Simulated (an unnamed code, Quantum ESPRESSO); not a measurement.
Consider AlAs, space group F-43m.

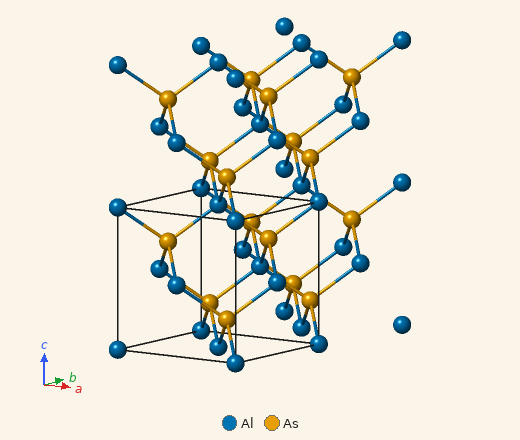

The structure (aluminium blue, arsenic orange). Bonds to atoms that aren't drawn are left out. 1×2×2 conventional cells are drawn. Some periodic images of atoms are drawn too.

```xyz
2
Lattice="-2.8121 0.0000 2.8121 0.0000 2.8121 2.8121 -2.8121 2.8121 0.0000" Properties=species:S:1:pos:R:3 pbc="T T T"
Al    0.0000    0.0000    0.0000
As   -1.4060    1.4060    1.4060
```

Method: DFT LDA, scalar-relativistic, plane waves, PseudoDojo norm-conserving pseudopotentials (unnamed code). Settings: cutoff 1088.45 eV, 12×12×12 k-mesh, fixed occupations.

Question: What does the calculation give for the Born charge (rows field, columns displacement)?

Neutrality makes the Born charges add up to zero. The most electronegative element, As, alone carries negative charge. Mean Born charge (rows field, columns displacement): Al1 2.13, As2 -2.13 e.

Born charge (rows field, columns displacement) (e), principal values of the symmetric part by kind of site:

| atom | atoms with these values | low | middle | high | mean |
| --- | --- | --- | --- | --- | --- |
| Al1 | 1 | 2.13 | 2.13 | 2.13 | 2.13 |
| As2 | 1 | -2.13 | -2.13 | -2.13 | -2.13 |

In full for As2:

```
-2.13  0.00  0.00
 0.00 -2.13  0.00
 0.00  0.00 -2.13
```

Measured cost: 7 min on 4 threads of Arm Neoverse N1, shared host (unnamed code, DFPT phonons and Raman tensors, LDA, AlAs, 2 atoms, k-mesh 12×12×12, cutoff 1088.5 eV).

[Host names and launcher messages were left out of these logs when they were recorded.]

[Logs are printed without paths, hosts, clocks, repeated set-up lines and the standing remarks that a program may print on its own settings, such as how far it seeks lower states.]

[Hosts, paths, dates, database ids (printed as entryN), source tags and the programs' standing remarks are cut or masked in the printed files.]

[This study's Quantum ESPRESSO runs used a patched development version (8.0dev).]
